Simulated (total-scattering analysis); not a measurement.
# Heating Cu₃Au-type Cu₃Au: what happens to the pair distribution function

500 atoms of Cu₃Au-type Cu₃Au were heated step by step at zero pressure. The method: classical molecular dynamics, EAM universal-3 functions (Foiles, Baskes and Daw, Phys. Rev. B 33, 7983 (1986)). On the left stands the X-ray G(r) at four temperatures, each an average over 5.2 ps, on the right the mean square displacement along one direction.

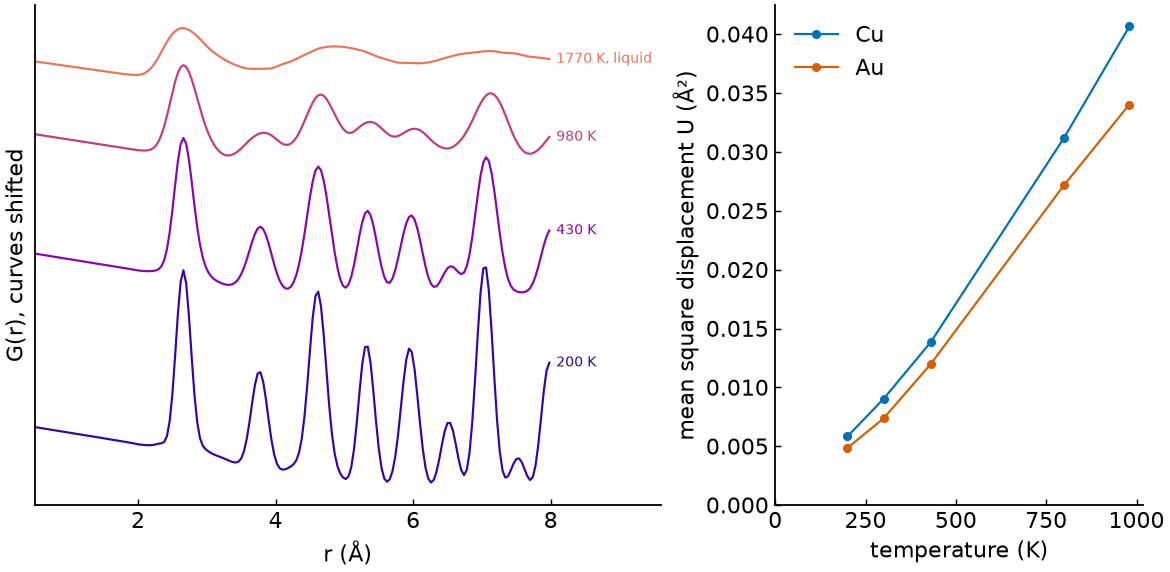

The peaks of G(r) are the distances between atoms; small ripples between them can come from the limited range of Q. Heating makes them wider and lower, since every atom swings further: U of Cu grows from 0.0058 Å² at 200 K to 0.041 Å² at 980 K. Over that range T rises 4.9-fold and U 7.0-fold, more than in proportion, since the vibrations aren't quite harmonic. The motion is classical, so U goes to zero with the temperature; real atoms keep their zero-point motion. The crystal still holds at 980 K, and the run at 1770 K is liquid. The melting point can't be read off from that: a small perfect crystal without a surface overheats, so it may even lie below 980 K.

Values given without a source come from calculations.

Cost of the run (LAMMPS, dynamics of 29010 steps in all, Cu3Au, 500 atoms): 15 s of wall time on 1 thread of Intel Xeon 6975P-C (Granite Rapids), shared host.
